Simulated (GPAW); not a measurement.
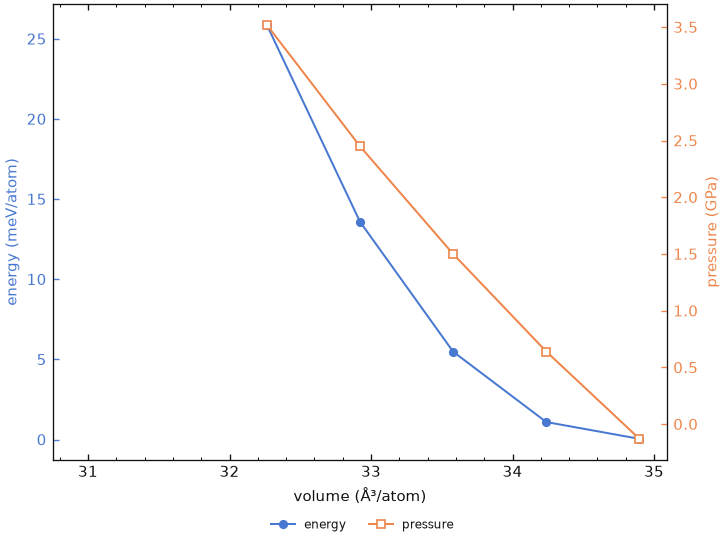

The figure shows the energy and pressure against volume for CdTe, space group F-43m (No. 216).

Structure:
```cif
data_structure
_symmetry_space_group_name_H-M 'P 1'
_symmetry_Int_Tables_number 1
_cell_length_a 4.5326
_cell_length_b 4.5326
_cell_length_c 4.5326
_cell_angle_alpha 60.000
_cell_angle_beta 60.000
_cell_angle_gamma 60.000
_cell_volume 65.84
loop_
_atom_site_label
_atom_site_type_symbol
_atom_site_fract_x
_atom_site_fract_y
_atom_site_fract_z
_atom_site_occupancy
Te1 Te 0.75000 0.75000 0.75000 1
Cd1 Cd 0.00000 0.00000 0.00000 1
```

Method: PAW DFT in plane waves, on a grid or in atomic orbitals, no spin polarisation; energies at scaled volumes of the given cell, shape and fractions fixed, counted from the fit's minimum, third-order Birch-Murnaghan fit (GPAW 26.7.0). Level: PW91 with D3(BJ).

- k mesh: 6×6×6
- occupations: Fermi–Dirac
- smearing width: 0.05 eV
- potentials: PAW data sets made by gpaw setup for the functional
- wave cutoff: 600 eV
- program settings: basis pw

The points at volume 30.95 Å³/atom and 31.61 Å³/atom are left out of the plot. What values does the calculation give there?

```
volume (Å³/atom)  energy (meV/atom)  pressure (GPa)
           30.95              64.92            6.05
           31.61              42.80            4.72
```

Caveats: the fit and the printed pressures don't fully agree, or the minimum lies near the end of the range.

The PW91+D3(BJ) equation of state behind this (2 atoms in its input) took 1.7 min (wall time) on one thread of Arm Neoverse V1. The host was shared with other jobs.
